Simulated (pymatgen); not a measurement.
# X-ray powder lines of AlCr₂C

AlCr₂C is hexagonal, space group P6₃/mmc (No. 194). This is a computed pattern, not a measured one: kinematic X-ray intensities for Ag Kα radiation (0.5609 Å) from 2° to 30°, with the atoms at rest and neutral spherical atoms. Lines under 0.5 % of the strongest are left out.

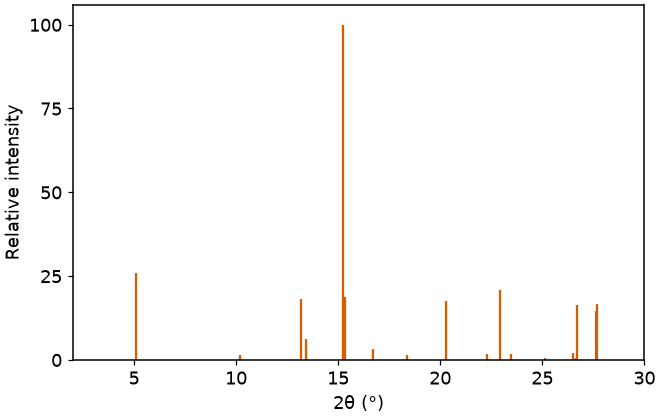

**Which spacing of lattice planes gives the strongest line?** d = λ / (2 sin θ) = 0.5609 / (2 × sin 7.625°) = 2.114 Å; the planes are (103).

**Where would the line at 5.10° stand with Cr Kα radiation (2.291 Å)?** The spacing stays at 6.301 Å, so sin θ = 2.291 / (2 × 6.301) = 0.1818 and 2θ = 20.9°.

**(110) stands at 22.90° and (002) at 5.10°. What are a and c of this hexagonal cell?** (110) gives a = d√(4(h² + hk + k²)/3) = 1.413 × 2.000 = 2.83 Å; (002) gives c = 2d = 2 × 6.301 = 12.60 Å.

Measured cost: 1.3 s on 1 thread of Arm Neoverse V2, shared host (pymatgen, X-ray powder pattern, AlCr2C).
